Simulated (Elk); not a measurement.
## Single-point calculation, with input and output: Na

The run: single-point calculation of Na (Im-3m, 1 atom in the cell). Method and program: DFT, PBEsol, all-electron APW+lo, Dirac cores, scalar-relativistic bands; ground state, no spin polarisation (Elk 11.2.3 (patched build)).

The structure derives from an entry of the Crystallography Open Database.

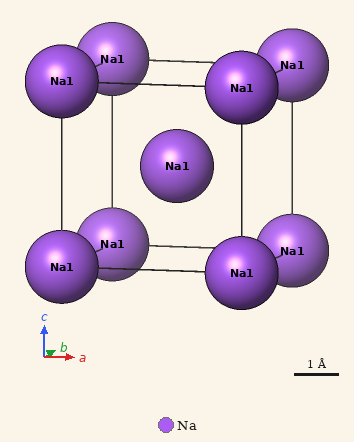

The structure (spheres-only view of the cell 2 times as large as that of the calculation, set on its symmetry axes, seen slightly off an axis; atoms are numbered from 1 in the order of the input).

## Results in brief

```csv
quantity,value
outcome,converged
space group (tolerance 0.01 Å),Im-3m (229)
total energy,−162.046545 hartree
Fermi energy,0.004992 hartree
hardware,"1 thread of Arm Neoverse V1, 112 GiB of memory available, shared host"
wall time,6.6 s
peak memory,0.05 GiB
```

## Input (elk.in)
```
tasks
  0

xctype
  22

rgkmax
  7.5

gmaxvr
  14.0

lmaxapw
  9

lmaxo
  7

lmaxi
  2

nrmtscf
  1.5

lradstp
  4

nempty
  5

epspot
  1e-06

epsengy
  0.0001

maxscl
  150

swidth
  0.001

sppath
  './'

avec
  -4.04590363282 4.04590363282 4.04590363282
  4.04590363282 -4.04590363282 4.04590363282
  4.04590363282 4.04590363282 -4.04590363282

atoms
  1
  'Na.in'
  1
  0.000000000000 0.000000000000 0.000000000000   0.000 0.000 0.000

ngridk
  10 10 10
```

Launch command:
```bash
OMP_NUM_THREADS=1 elk
```

## Standard output
```
┌─────────────────────────────────┐
│ Elk code version 11.2.3 started │
└─────────────────────────────────┘

Info(readinput): the functional depends on the density's gradient
 twice the muffin-tin radial points are taken where nrmtscf is not given

┌──────────────────┐
│ Current task : 0 │
└──────────────────┘

┌──────────────────┐
│ Elk code stopped │
└──────────────────┘
```

## INFO.OUT (set-up, first and last loops)
```
┌─────────────────────────┐
│ Elk code version 11.2.3 │
└─────────────────────────┘

All units are atomic (Hartree, Bohr, etc.)

┌─────────────────────────────────────────────────┐
│ Ground-state run starting from atomic densities │
└─────────────────────────────────────────────────┘

Lattice vectors :
  -4.045903633       4.045903633       4.045903633
   4.045903633      -4.045903633       4.045903633
   4.045903633       4.045903633      -4.045903633

Reciprocal lattice vectors :
  0.1228976367E-17  0.7764872668      0.7764872668
  0.7764872668      0.1228976367E-17  0.7764872668
  0.7764872668      0.7764872668      0.1228976367E-17

Unit cell volume      :    264.9150273
Brillouin zone volume :   0.9363387799

Muffin-tin inner radius fraction :   0.1000000000E-01

Nuclei treated as point charges

Species : 1 (Na)
 parameters loaded from : Na.in
 name : sodium
 nuclear charge    :   -11.00000000
 electronic charge :    11.00000000
 atomic mass :    41907.78703
 muffin-tin radius :    2.200000000
 number of radial points in muffin-tin :    597
 inner part over the whole radius :   0.9225271910E-02
 number on inner part of muffin-tin    :    417
 approximate nuclear radius :   0.5574345702E-04
 number of mesh points to nuclear radius :    190
 atomic positions (lattice), magnetic fields (Cartesian) :
  1 :   0.00000000  0.00000000  0.00000000    0.00000000  0.00000000  0.00000000

Total number of atoms per unit cell :    1
Total muffin-tin volume :    44.60223810
 ratio of muffin-tin to unit cell volume :   0.1683643188

Spin treatment :
 spin-unpolarised

Number of Bravais lattice symmetries :   48
Number of crystal symmetries         :   48
Crystal has inversion symmetry
Real symmetric eigensolver will be used

k-point grid :     10    10    10
k-point offset :    0.000000000       0.000000000       0.000000000
k-point set is reduced with full crystal symmetry group
Total number of k-points :       47

Muffin-tin radius times maximum |G+k| :    7.500000000
 using average radius
Maximum |G+k| for APW functions       :    3.409090909
Maximum (1/2)|G+k|²                   :    5.810950413
Maximum |G| for potential and density :    14.00000000
Constant for pseudocharge density :    8
 order of it for each species :   15
 order of it for pair densities of each species (exact exchange by exxq0 0: 16) :   11
Radial integration step length :    4

G-vector grid sizes :     32    32    32
Number of G-vectors :    12215

Maximum angular momentum used for
 APW functions            :    9
 outer part of muffin-tin :    7
 inner part of muffin-tin :    2

Total nuclear charge    :   -11.00000000
Total core charge       :    2.000000000
Total valence charge    :    9.000000000
Total excess charge     :    0.000000000
Total electronic charge :    11.00000000

Effective Wigner radius, rₛ :    1.791465435

Number of empty states         :      5
Total number of valence states :     10
Total number of core states    :      2

Third-order local-orbitals added for an l without core states : T
Total number of local-orbitals :     21

Exchange-correlation functional :     22     0     0
 PBEsol, Phys. Rev. Lett. 100, 136406 (2008)
 gradient requirement :    1
 generalised gradient approximation (GGA)

Smearing type :    3
 Fermi-Dirac
Smearing width :   0.1000000000E-02
Effective electronic temperature (K) :    315.7750248

Mixing type :    3
 Broyden mixing, J. Phys. A: Math. Gen. 17, L317 (1984)

Kohn-Sham potential initialised from atomic data

┌──────────────────────────────┐
│ Self-consistent loop started │
└──────────────────────────────┘

┌─────────────────┐
│ Loop number : 1 │
└─────────────────┘

Energies :
 Fermi                       :    -0.80671990724585E-02
 sum of occupied eigenvalues :     -84.916537031999
 electron kinetic            :      162.07535288468
 core electron kinetic       :      112.47587245300
 Coulomb                     :     -310.18804535830
 Coulomb potential           :     -228.75778585207
 nuclear-nuclear             :     -27.209449818712
 electron-nuclear            :     -337.66940381404
 Hartree                     :      54.690808274459
 Madelung                    :     -195.80915243226
 xc potential                :     -18.234104064600
 exchange                    :     -13.489793088810
 correlation                 :    -0.45896767551977
 electron entropic           :    -0.10050065556605E-03
 total energy                :     -162.06155373861

Charges :
 core                        :    2.000000000
 valence                     :    9.000000000
 interstitial                :   0.9660816444
 muffin-tins (core leakage)
  species : 1 (Na)
   atom 1                    :    10.03391836     ( -0.3368542520E-06)
 total in muffin-tins        :    10.03391836
 total calculated charge     :    10.99997447
 total charge                :    11.00000000
 error                       :   0.2552642057E-04

[... loops left out ...]

┌──────────────────┐
│ Loop number : 12 │
└──────────────────┘

Energies :
 Fermi                       :     0.49915521178627E-02
 sum of occupied eigenvalues :     -84.837205695476
 electron kinetic            :      162.06286229917
 core electron kinetic       :      112.45638634003
 Coulomb                     :     -310.16070487035
 Coulomb potential           :     -228.72981056922
 nuclear-nuclear             :     -27.209449818712
 electron-nuclear            :     -337.64207462652
 Hartree                     :      54.690819574885
 Madelung                    :     -195.79579958574
 xc potential                :     -18.170257425421
 exchange                    :     -13.489579683457
 correlation                 :    -0.45902227426953
 electron entropic           :    -0.10050289750816E-03
 total energy                :     -162.04654503181

Charges :
 core                        :    2.000000000
 valence                     :    9.000000000
 interstitial                :   0.9651070371
 muffin-tins (core leakage)
  species : 1 (Na)
   atom 1                    :    10.03489296     ( -0.3368542565E-06)
 total in muffin-tins        :    10.03489296
 total calculated charge     :    11.00000252
 total charge                :    11.00000000
 error                       :   0.2521212457E-05

┌──────────────────────────────┐
│ Self-consistent loop stopped │
└──────────────────────────────┘

Wrote STATE.OUT
```

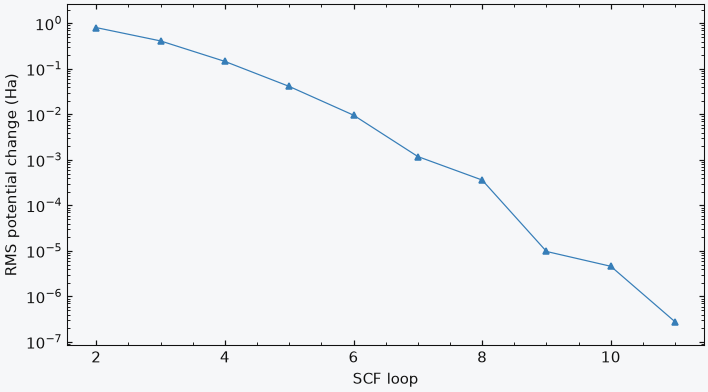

Convergence of the self-consistent field: RMS potential change against the SCF loop. The residual falls at every step.
